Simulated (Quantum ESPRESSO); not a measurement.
# Vibrational spectrum of crystalline CaO

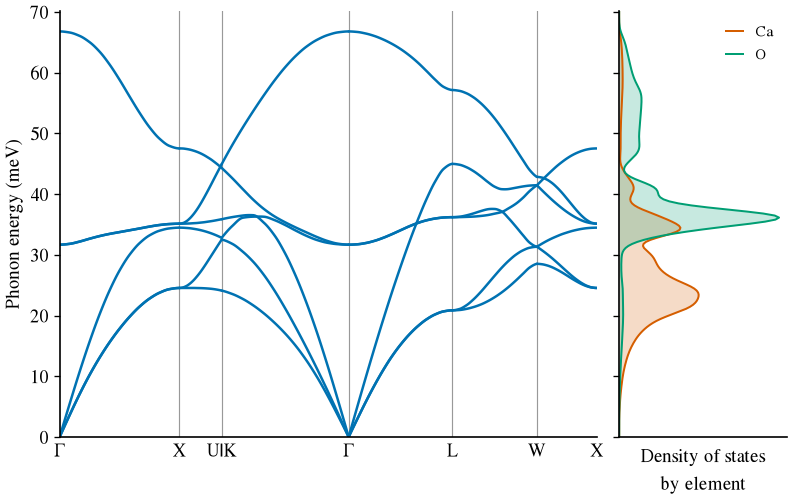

Lime (CaO, space group Fm3̄m, No. 225), with a = 4.827 Å. Frequencies computed with PBE in Quantum ESPRESSO by density-functional perturbation theory on 4 × 4 × 4 wavevectors (a plane-wave cutoff of 1252 eV and 8 × 8 × 8 k-points), at the computed lattice constants. The density of states is smoothed a little.

Six branches are drawn, three for each of the two atoms of the primitive cell. The highest frequency on these lines is 66.8 meV, at Γ. In the lowest 30 % of the frequency range Ca has 85 % of the density of states, in the highest quarter O has 85 %. At 300 K the thermal energy kT corresponds to 25.9 meV; the harmonic heat capacity then reaches 86 % of the classical 3R per mole of atoms.

| point | frequencies (meV) |
| --- | --- |
| Γ | 0.0 (3×), 31.7 (2×), 66.8 |
| X | 24.5 (2×), 34.5, 35.1 (2×), 47.5 |
| U, K | 24.1, 32.5, 32.8, 35.9, 44.3, 44.9 |
| L | 20.9 (2×), 36.2 (2×), 45.0, 57.1 |
| W | 28.5, 31.3 (2×), 41.4 (2×), 42.8 |

Wall times in the study that this comes from, which may hold more runs than are used here (PBE, CaO, 2 atoms, k-mesh 8×8×8, cutoff 92 Ry), on shared hosts:

| program | run | q-mesh | hardware | wall time |
| --- | --- | --- | --- | --- |
| Quantum ESPRESSO's pw.x | SCF | – | 4 MPI ranks of Arm Neoverse V2 | 6.3 s |
| Quantum ESPRESSO's ph.x | phonons by linear response | 4×4×4 | 4 MPI ranks of Arm Neoverse V2 | 29 min |
| Quantum ESPRESSO's matdyn.x | phonon dispersion | 4×4×4 | 1 thread of Arm Neoverse V2 | 0.48 s |

Each time is that of one step. Some steps read the files of earlier runs, which need not all be listed here.

[This study's Quantum ESPRESSO runs used version 7.5.]
